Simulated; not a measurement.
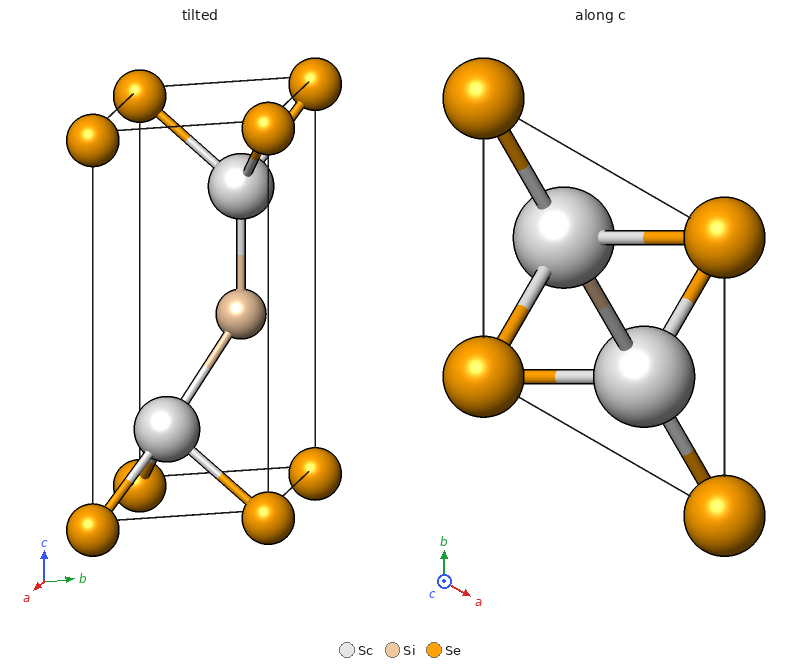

This ball-and-stick model is shown slightly off an axis and along the c axis. The lines enclose the conventional unit cell; boundary atoms appear with their images. Cell: a = 3.60 Å, b = 3.60 Å, c = 7.97 Å, α = 90.00°, β = 90.00°, γ = 120.00°.

The initial geometry was a structure type filled with these elements by a generator (whether the compound takes this form wasn't checked). Earlier steps of the study, as a rule a relaxation of our own, may have changed the cell and positions, so they can lie some per cent off the listed ones. It went into a calculation with the program.

### Give a description of the structure.

The material is Sc2SiSe. Its lattice is primitive hexagonal, its space group P3m1 (No. 156). One cell contains 2 Sc, 1 Si, 1 Se, 4 atoms in all. Each Si atom is coordinated by four Sc at about 2.6 to 2.9 Å. Se sits among six Sc in a distorted octahedral arrangement at about 2.7 Å. Sc takes two kinds of site: 1b with three Se and one Si (about 2.7 Å to Se, 2.6 Å to Si); 1c with three Si and three Se in a distorted octahedral arrangement (about 2.9 Å to Si, 2.7 Å to Se). The bonds build a three-dimensional framework.

Computational set-up: DFT PBE, scalar-relativistic, plane waves, PAW, 420 eV cutoff, the zone sampled with 12×12×6 points, Gaussian smearing of 0.1 eV, no spin polarisation.

### What does the calculation say: metal or gapped?

A metal: bands cross the Fermi level.

### List the Bader charges.

Sc +1.24 to +1.42 e; Si -1.11 e; Se -1.56 e.

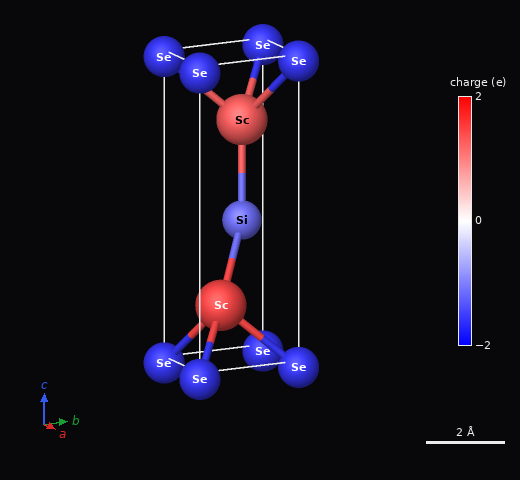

The atoms coloured by those charges. The run's cell of 4 atoms is drawn.

### Can this geometry be taken as optimised?

Yes. All forces vanish to within 0.01 eV/Å. The pressure is 0.0 GPa, close to zero.

Timing: the PBE single point behind this (4 atoms in its input) needed 1.8 min (wall time) on one thread of Arm Neoverse V2, with a peak memory of 0.6 GiB. Command: `dft run input.yaml --threads 1 --pin off --max-ram 2560MiB --backend cpu --events-out ev --progress --plain --runs-dir out`. The host was shared with other jobs. The program was a development build.
